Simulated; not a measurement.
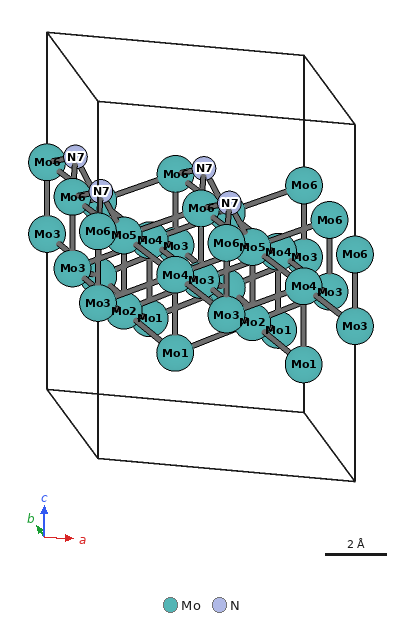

*The starting structure (ball-and-stick view of the 2 × 2 repeat of the cell, with the vacuum cut short, seen slightly off an axis; atoms are numbered from 1 in the order of the input). An atom can appear more than once, as a periodic image.*

**Run report: Mo6N, geometry relaxation (part 1 of 2)**

- system: Mo6N (slab, 7 atoms in the cell)
- method: DFT PBE, scalar-relativistic, plane waves, PAW, PAW set soft_1, no spin polarisation

The structure derives from an entry of the Crystallography Open Database. The input holds or restrains some coordinates. Forces given for the steps count only the free coordinates. Figures and captions count atoms from 1; the log counts them from 0 in places.

**Input file**
```yaml
crystal:
  lattice:
    - [4.4695765307, 0.0, 0.0]
    - [-2.2347882654, 3.8707668198, 0.0]
    - [0.0, 0.0, 19.7595805625]
  atoms:
    - { symbol: Mo, position: [0.6666666667, 0.3333333333, 0.2024334468] }
    - { symbol: Mo, position: [0.3333333333, 0.6666666667, 0.2486059091] }
    - { symbol: Mo, position: [0.0, 0.0, 0.2947783714] }
    - { symbol: Mo, position: [0.6666666667, 0.3333333333, 0.3368823481] }
    - { symbol: Mo, position: [0.3333333333, 0.6666666667, 0.3779731741] }
    - { symbol: Mo, position: [0.0, 0.0, 0.4180038405] }
    - { symbol: "N", position: [0.1111111111, 0.4444444444, 0.4625391988] }
basis:
  ecutwfc: 420
kpoints:
  mp_grid: { grid: [6, 6, 1] }
hamiltonian:
  xc: pbe
  pseudopotentials: { kind: paw, paw: { folder: soft_1 } }
scf:
  occupations: { method: gaussian, width: 0.1 }
output:
  forces: true
  eigenvalues: true
relax:
  adjacent_minimum: "off"
  f_tol: 0.025
  max_steps: 16
  constraints: [{ sites: [0, 1, 2, 3, 4, 5] }, { sites: [6], fix: xy }]
efield:
  axis: 3
  dipole_correction: true
  ramp_width: 0.04
```

Hardware: 1 thread of Arm Neoverse V2, 24 GiB of memory available, shared host.

Command:
```bash
dft run input.yaml --threads 1 --pin off --max-ram 3072MiB --backend cpu --events-out ev --progress --plain --runs-dir out
```

**Log**
```
Engine: dft, aarch64-unknown-linux-gnu
Pseudopotentials: kind: paw
Pseudopotential: Mo, paw, valence charge 14, recommended cutoff 420 eV (normal), [file]
Pseudopotential: N, paw, valence charge 5, recommended cutoff 420 eV (normal), [file]
Functional definition: PBE
  parameter kappa = 0.804
  parameter beta = 0.06672455060314922
  exchange = pbe_x(kappa = kappa, mu = beta*pi^2/3)
  correlation = pbe_c(beta = beta)
Crystal: 7 atoms, lattice volume = 341.854 Å³
Basis set: ecut = 420 eV, 6697 PW (Γ), exchange–correlation on 60×60×270 points (8 copies of the dense FFT grid, shifted against one another)
Bands: 54, of which v1, the nominal top of the filled ones, is band 45 counted from 1 (44 counted from 0)
Symmetry: 1 space group operations
Space group: P1 (ITA 1), of the structure as read, at distance tolerance 7.0e-5 Å
k-points: 20 of 36 (time reversal used)
Non-local potential: Mo, projectors of the file, l = 0: 3, l = 1: 2, l = 2: 2, l = 3: 1
Non-local potential: N, projectors of the file, l = 0: 2, l = 1: 2, l = 2: 1
PAW form: soft (Blöchl's): semilocal exchange-correlation on the pseudo side does not see the compensation charge
PAW one-centre angular grid: Mo, 590 points (default); XC on 64 Gauss nodes
PAW one-centre angular grid: N, 110 points (default); XC on 64 Gauss nodes
Initial density: superposition of atomic densities (neutral atoms: chi_scale 0, normalization atom)
Initial wavefunctions: pseudopotential atomic-orbital guess
Functional: x = pbe(κ = 0.804, μ = 0.2195149727645171), c = pbe(β = 0.06672455060314922)
SCF iter   1: F=—  HF=-30121.680666 eV  |F-HF|=—  |Δ(HF+E_count)|=         —  Δρ=7.76e-2  dr2=5.34e1  ethr=3.10e-3  p=-0.000 e·Å  D=-1.68e-6 V/Å  ΔV_dip=0.00 eV  dr2_dipole=8.45e0  V_vac-E_F(+/−)=6.18/6.18 eV  ⟨swp⟩=9.4  Hψ=5406  notcnv=0
efield: sawtooth ramp at fractional position 0.8125 (placed from the atoms, in the widest stretch of the axis that holds none; the zero of the levels goes with the place), width 0.0400; the density the first Hamiltonian is built on has a dipole p = -0.000 e·Å; the dipole correction subtracts the counter field D = -1.68e-6 V/Å, which shifts the + side's vacuum level by +0.00 eV against the − side's; the planar-averaged density in the ramp window peaks in size at 1.8e-6 e/Å³
preconditioner: auto → LDOS  [metal: Δε(μ)=0.023 eV  Ē_g=5.222 eV  σ=0.100 eV  W_gap=0.13  n_scr=66 (ndim 8)  ℏωp=12.9 eV  f_vac=0.590  D(μ)=7.24/eV (n_scr^D=54)  β→1.0]
SCF iter   2: F=—  HF=-30118.326233 eV  |F-HF|=—  |Δ(HF+E_count)|=    3.35e0  Δρ=5.89e-2  dr2=5.24e1  ethr=3.10e-3  p=-0.299 e·Å  D=-1.58e-1 V/Å  ΔV_dip=3.12 eV  dr2_dipole=1.04e1  V_vac-E_F(+/−)=4.75/1.62 eV  ⟨swp⟩=4.5  Hψ=2945  notcnv=0  defer=63
SCF iter   3: F=—  HF=-30114.064613 eV  |F-HF|=—  |Δ(HF+E_count)|=    4.26e0  Δρ=1.29e-2  dr2=1.53e0  ethr=3.10e-3  p=-0.117 e·Å  D=-6.20e-2 V/Å  ΔV_dip=1.23 eV  dr2_dipole=2.96e-1  V_vac-E_F(+/−)=5.20/3.97 eV  ⟨swp⟩=4.2  Hψ=2722  notcnv=0  defer=42
SCF iter   4: F=—  HF=-30113.925918 eV  |F-HF|=—  |Δ(HF+E_count)|=   1.39e-1  Δρ=3.81e-3  dr2=7.55e-2  ethr=1.72e-3  p=-0.154 e·Å  D=-8.16e-2 V/Å  ΔV_dip=1.61 eV  dr2_dipole=1.72e-3  V_vac-E_F(+/−)=5.36/3.75 eV  ⟨swp⟩=2.6  Hψ=1643  notcnv=0  defer=42
SCF iter   5: F=—  HF=-30113.914253 eV  |F-HF|=—  |Δ(HF+E_count)|=   1.17e-2  Δρ=1.09e-3  dr2=1.52e-2  ethr=8.48e-5  p=-0.160 e·Å  D=-8.47e-2 V/Å  ΔV_dip=1.67 eV  dr2_dipole=2.36e-3  V_vac-E_F(+/−)=5.29/3.61 eV  ⟨swp⟩=3.5  Hψ=2409  notcnv=0  defer=42
SCF iter   6: F=—  HF=-30113.914651 eV  |F-HF|=—  |Δ(HF+E_count)|=   3.97e-4  Δρ=4.58e-4  dr2=2.91e-3  ethr=1.71e-5  p=-0.161 e·Å  D=-8.51e-2 V/Å  ΔV_dip=1.68 eV  dr2_dipole=7.22e-4  V_vac-E_F(+/−)=5.30/3.61 eV  ⟨swp⟩=2.5  Hψ=1481  notcnv=0  defer=42
SCF iter   7: F=—  HF=-30113.914815 eV  |F-HF|=—  |Δ(HF+E_count)|=   1.64e-4  Δρ=1.14e-4  dr2=7.98e-5  ethr=3.27e-6  p=-0.161 e·Å  D=-8.52e-2 V/Å  ΔV_dip=1.68 eV  dr2_dipole=1.18e-6  V_vac-E_F(+/−)=5.29/3.61 eV  ⟨swp⟩=2.2  Hψ=1259  notcnv=0  defer=42
SCF iter   8: F=—  HF=-30113.914847 eV  |F-HF|=—  |Δ(HF+E_count)|=   3.22e-5  Δρ=4.89e-5  dr2=2.59e-5  ethr=1.76e-8  p=-0.161 e·Å  D=-8.55e-2 V/Å  ΔV_dip=1.69 eV  dr2_dipole=1.84e-6  V_vac-E_F(+/−)=5.30/3.61 eV  ⟨swp⟩=17.1  Hψ=6401  notcnv=0
SCF iter   9: F=-30113.914850 eV  HF=-30113.914852 eV  |F-HF|=2.44e-6  |Δ(HF+E_count)|=   4.75e-6  Δρ=1.93e-5  dr2=4.38e-6  ethr=1.76e-8  p=-0.162 e·Å  D=-8.57e-2 V/Å  ΔV_dip=1.69 eV  dr2_dipole=9.98e-7  V_vac-E_F(+/−)=5.30/3.60 eV  ⟨swp⟩=7.1  Hψ=4270  notcnv=0
SCF 1 converged in 9 iterations: F = -30113.914850 eV  dr2 = 4.38e-6
  greatest PAW one-centre occupation: 0.999 electrons in one spin orbital (limit 2), on the Mo atom at site 4 (counted from 0), in its partial waves of l = 0
relax step   1: F+E_penalty+E_count = -30113.91484957 eV  Δ(F+E_penalty+E_count) = +0.000e0 eV  max|allowed force component| = 1.417e0 eV/Å  Δτ_max = 0.0000 Å  (9 SCF iters, dr2 threshold 1.56e-5 eV, accepted)
Initial density: handed on by an earlier stage of this run
Initial wavefunctions: those handed on with the density
iter 1 solved again at ethr=2.93e-5 eV; its pass at ethr=3.10e-3 eV (dr2=2.61e-2 eV) is discarded
SCF iter   1: F=—  HF=-30113.975569 eV  |F-HF|=—  |Δ(HF+E_count)|=         —  Δρ=2.67e-3  dr2=2.58e-2  ethr=2.93e-5  p=-0.162 e·Å  D=-8.57e-2 V/Å  ΔV_dip=1.69 eV  dr2_dipole=4.69e-3  V_vac-E_F(+/−)=5.29/3.60 eV  ⟨swp⟩=2.0  Hψ=3203  notcnv=0  defer=34
efield: sawtooth ramp at fractional position 0.8125 (handed on by an earlier solve), width 0.0400; the density the first Hamiltonian is built on has a dipole p = -0.162 e·Å; the dipole correction subtracts the counter field D = -8.57e-2 V/Å, which shifts the + side's vacuum level by +1.69 eV against the − side's; the planar-averaged density in the ramp window peaks in size at 2.9e-6 e/Å³
preconditioner: auto → LDOS  [metal: Δε(μ)=0.039 eV  Ē_g=4.418 eV  σ=0.100 eV  W_gap=0.21  n_scr=66 (ndim 8)  ℏωp=12.9 eV  f_vac=0.605  D(μ)=7.68/eV (n_scr^D=54)  β→1.0]
SCF iter   2: F=—  HF=-30113.971277 eV  |F-HF|=—  |Δ(HF+E_count)|=   4.29e-3  Δρ=1.50e-3  dr2=8.71e-3  ethr=2.90e-5  p=-0.141 e·Å  D=-7.48e-2 V/Å  ΔV_dip=1.48 eV  dr2_dipole=7.21e-5  V_vac-E_F(+/−)=5.08/3.60 eV  ⟨swp⟩=2.8  Hψ=1859  notcnv=0  defer=34
SCF iter   3: F=—  HF=-30113.969463 eV  |F-HF|=—  |Δ(HF+E_count)|=   1.81e-3  Δρ=2.96e-4  dr2=4.00e-4  ethr=9.79e-6  p=-0.145 e·Å  D=-7.68e-2 V/Å  ΔV_dip=1.52 eV  dr2_dipole=5.85e-6  V_vac-E_F(+/−)=5.11/3.60 eV  ⟨swp⟩=2.8  Hψ=1901  notcnv=0  defer=34
SCF iter   4: F=-30113.969384 eV  HF=-30113.969397 eV  |F-HF|=1.27e-5  |Δ(HF+E_count)|=   6.54e-5  Δρ=6.92e-5  dr2=2.79e-5  ethr=1.12e-7  p=-0.144 e·Å  D=-7.61e-2 V/Å  ΔV_dip=1.50 eV  dr2_dipole=7.79e-12  V_vac-E_F(+/−)=5.10/3.60 eV  ⟨swp⟩=12.2  Hψ=6037  notcnv=0
SCF 2 converged in 4 iterations: F = -30113.969384 eV  dr2 = 2.79e-5
relax step   2: F+E_penalty+E_count = -30113.96938446 eV  Δ(F+E_penalty+E_count) = -5.453e-2 eV  max|allowed force component| = 4.611e-1 eV/Å  Δτ_max = 0.0574 Å  (4 SCF iters, dr2 threshold 1.00e-4 eV, accepted)
SCF iter   1: F=—  HF=-30113.976113 eV  |F-HF|=—  |Δ(HF+E_count)|=         —  Δρ=1.24e-3  dr2=6.35e-3  ethr=5.89e-5  p=-0.144 e·Å  D=-7.61e-2 V/Å  ΔV_dip=1.50 eV  dr2_dipole=1.31e-3  V_vac-E_F(+/−)=5.10/3.59 eV  ⟨swp⟩=2.0  Hψ=1968  notcnv=0  defer=25
efield: sawtooth ramp at fractional position 0.8125 (handed on by an earlier solve), width 0.0400; the density the first Hamiltonian is built on has a dipole p = -0.144 e·Å; the dipole correction subtracts the counter field D = -7.61e-2 V/Å, which shifts the + side's vacuum level by +1.50 eV against the − side's; the planar-averaged density in the ramp window peaks in size at 3.3e-6 e/Å³
preconditioner: auto → LDOS  [metal: Δε(μ)=0.042 eV  Ē_g=4.436 eV  σ=0.100 eV  W_gap=0.23  n_scr=66 (ndim 8)  ℏωp=12.9 eV  f_vac=0.606  D(μ)=7.71/eV (n_scr^D=54)  β→1.0]
SCF iter   2: F=—  HF=-30113.975440 eV  |F-HF|=—  |Δ(HF+E_count)|=   6.72e-4  Δρ=6.92e-4  dr2=1.78e-3  ethr=7.13e-6  p=-0.134 e·Å  D=-7.10e-2 V/Å  ΔV_dip=1.40 eV  dr2_dipole=4.99e-6  V_vac-E_F(+/−)=5.00/3.59 eV  ⟨swp⟩=3.0  Hψ=1734  notcnv=0  defer=27
SCF iter   3: F=—  HF=-30113.975061 eV  |F-HF|=—  |Δ(HF+E_count)|=   3.79e-4  Δρ=1.54e-4  dr2=1.14e-4  ethr=2.00e-6  p=-0.136 e·Å  D=-7.19e-2 V/Å  ΔV_dip=1.42 eV  dr2_dipole=8.70e-7  V_vac-E_F(+/−)=5.01/3.59 eV  ⟨swp⟩=3.6  Hψ=2135  notcnv=0  defer=27
SCF iter   4: F=-30113.975037 eV  HF=-30113.975041 eV  |F-HF|=3.44e-6  |Δ(HF+E_count)|=   2.01e-5  Δρ=3.86e-5  dr2=9.13e-6  ethr=1.49e-8  p=-0.135 e·Å  D=-7.15e-2 V/Å  ΔV_dip=1.41 eV  dr2_dipole=6.17e-9  V_vac-E_F(+/−)=5.01/3.59 eV  ⟨swp⟩=11.0  Hψ=5988  notcnv=0
SCF 3 converged in 4 iterations: F = -30113.975037 eV  dr2 = 9.13e-6
relax step   3: F+E_penalty+E_count = -30113.97503743 eV  Δ(F+E_penalty+E_count) = -5.653e-3 eV  max|allowed force component| = 2.434e-2 eV/Å  Δτ_max = 0.0259 Å  (4 SCF iters, dr2 threshold 1.33e-5 eV, accepted)
iter 1 solved again at ethr=1.02e-8 eV; its pass at ethr=3.10e-3 eV (dr2=9.11e-6 eV) is discarded
SCF iter   1: F=—  HF=-30113.975061 eV  |F-HF|=—  |Δ(HF+E_count)|=         —  Δρ=3.86e-5  dr2=9.13e-6  ethr=1.02e-8  p=-0.135 e·Å  D=-7.15e-2 V/Å  ΔV_dip=1.41 eV  dr2_dipole=7.14e-9  V_vac-E_F(+/−)=5.01/3.59 eV  ⟨swp⟩=1.0  Hψ=2680  notcnv=0
efield: sawtooth ramp at fractional position 0.8125 (handed on by an earlier solve), width 0.0400; the density the first Hamiltonian is built on has a dipole p = -0.135 e·Å; the dipole correction subtracts the counter field D = -7.15e-2 V/Å, which shifts the + side's vacuum level by +1.41 eV against the − side's; the planar-averaged density in the ramp window peaks in size at 3.2e-6 e/Å³
preconditioner: auto → LDOS  [metal: Δε(μ)=0.043 eV  Ē_g=4.435 eV  σ=0.100 eV  W_gap=0.23  n_scr=66 (ndim 8)  ℏωp=12.9 eV  f_vac=0.606  D(μ)=7.70/eV (n_scr^D=54)  β→1.0]
SCF iter   2: F=—  HF=-30113.975043 eV  |F-HF|=—  |Δ(HF+E_count)|=   1.78e-5  Δρ=3.02e-5  dr2=4.93e-6  ethr=1.02e-8  p=-0.135 e·Å  D=-7.14e-2 V/Å  ΔV_dip=1.41 eV  dr2_dipole=3.89e-9  V_vac-E_F(+/−)=5.00/3.59 eV  ⟨swp⟩=2.0  Hψ=1825  notcnv=0
SCF iter   3: F=—  HF=-30113.975042 eV  |F-HF|=—  |Δ(HF+E_count)|=   9.74e-7  Δρ=8.60e-6  dr2=5.89e-7  ethr=5.54e-9  p=-0.135 e·Å  D=-7.14e-2 V/Å  ΔV_dip=1.41 eV  dr2_dipole=9.93e-9  V_vac-E_F(+/−)=5.00/3.59 eV  ⟨swp⟩=2.0  Hψ=1824  notcnv=0
SCF iter   4: F=-30113.975042 eV  HF=-30113.975042 eV  |F-HF|=1.35e-8  |Δ(HF+E_count)|=   1.70e-7  Δρ=2.73e-6  dr2=3.83e-8  ethr=1.12e-10  p=-0.135 e·Å  D=-7.13e-2 V/Å  ΔV_dip=1.41 eV  dr2_dipole=3.21e-9  V_vac-E_F(+/−)=5.00/3.59 eV  ⟨swp⟩=4.5  Hψ=5529  notcnv=0
SCF 4 converged in 4 iterations: F = -30113.975042 eV  dr2 = 3.83e-8
relax step   4: F+E_penalty+E_count = -30113.97504228 eV  Δ(F+E_penalty+E_count) = -4.845e-6 eV  max|allowed force component| = 2.654e-2 eV/Å  Δτ_max = 0.0000 Å  (4 SCF iters, accepted)
SCF iter   1: F=—  HF=-30113.974652 eV  |F-HF|=—  |Δ(HF+E_count)|=         —  Δρ=6.37e-5  dr2=1.75e-5  ethr=2.01e-7  p=-0.135 e·Å  D=-7.13e-2 V/Å  ΔV_dip=1.41 eV  dr2_dipole=4.15e-6  V_vac-E_F(+/−)=5.00/3.59 eV  ⟨swp⟩=2.0  Hψ=1832  notcnv=0
efield: sawtooth ramp at fractional position 0.8125 (handed on by an earlier solve), width 0.0400; the density the first Hamiltonian is built on has a dipole p = -0.135 e·Å; the dipole correction subtracts the counter field D = -7.13e-2 V/Å, which shifts the + side's vacuum level by +1.41 eV against the − side's; the planar-averaged density in the ramp window peaks in size at 3.2e-6 e/Å³
preconditioner: auto → LDOS  [metal: Δε(μ)=0.043 eV  Ē_g=4.434 eV  σ=0.100 eV  W_gap=0.23  n_scr=66 (ndim 8)  ℏωp=12.9 eV  f_vac=0.606  D(μ)=7.70/eV (n_scr^D=54)  β→1.0]
SCF iter   2: F=—  HF=-30113.975061 eV  |F-HF|=—  |Δ(HF+E_count)|=   4.10e-4  Δρ=3.52e-5  dr2=5.01e-6  ethr=1.97e-8  p=-0.135 e·Å  D=-7.16e-2 V/Å  ΔV_dip=1.41 eV  dr2_dipole=3.92e-8  V_vac-E_F(+/−)=5.01/3.59 eV  ⟨swp⟩=3.0  Hψ=1751  notcnv=0
SCF iter   3: F=—  HF=-30113.975061 eV  |F-HF|=—  |Δ(HF+E_count)|=   4.96e-7  Δρ=8.94e-6  dr2=3.95e-7  ethr=5.63e-9  p=-0.135 e·Å  D=-7.16e-2 V/Å  ΔV_dip=1.41 eV  dr2_dipole=6.83e-9  V_vac-E_F(+/−)=5.01/3.59 eV  ⟨swp⟩=3.1  Hψ=2036  notcnv=0
SCF iter   4: F=-30113.975061 eV  HF=-30113.975061 eV  |F-HF|=2.77e-8  |Δ(HF+E_count)|=   5.55e-8  Δρ=1.82e-6  dr2=1.80e-8  ethr=1.12e-10  p=-0.135 e·Å  D=-7.16e-2 V/Å  ΔV_dip=1.41 eV  dr2_dipole=5.35e-10  V_vac-E_F(+/−)=5.01/3.59 eV  ⟨swp⟩=9.1  Hψ=4928  notcnv=0
SCF 5 converged in 4 iterations: F = -30113.975061 eV  dr2 = 1.80e-8
relax step   5: F+E_penalty+E_count = -30113.97506074 eV  Δ(F+E_penalty+E_count) = -1.846e-5 eV  max|allowed force component| = 2.788e-4 eV/Å  Δτ_max = 0.0014 Å  (4 SCF iters, accepted)
```

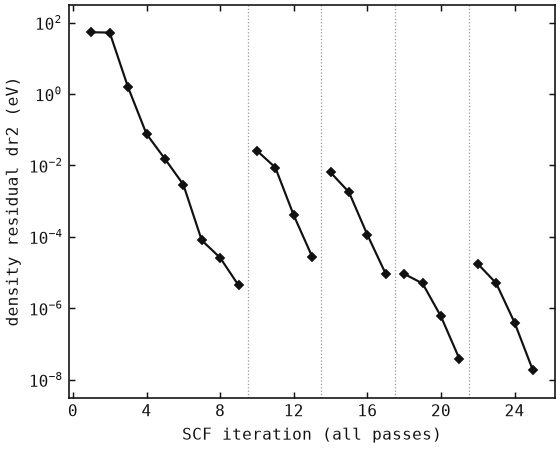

*Convergence of the self-consistent field: density residual dr2 against the SCF iteration. The dotted lines part the SCF passes of the relaxation: geometry steps, rejected trials and re-solves on a re-selected basis.*

The 5 passes take 4 to 9 iterations each, 25 in all.

Timing: the PBE relaxation behind this (7 atoms in its input) took 2.3 min (wall time) on one thread of Arm Neoverse V2. The machine was shared, and the program was a development build.
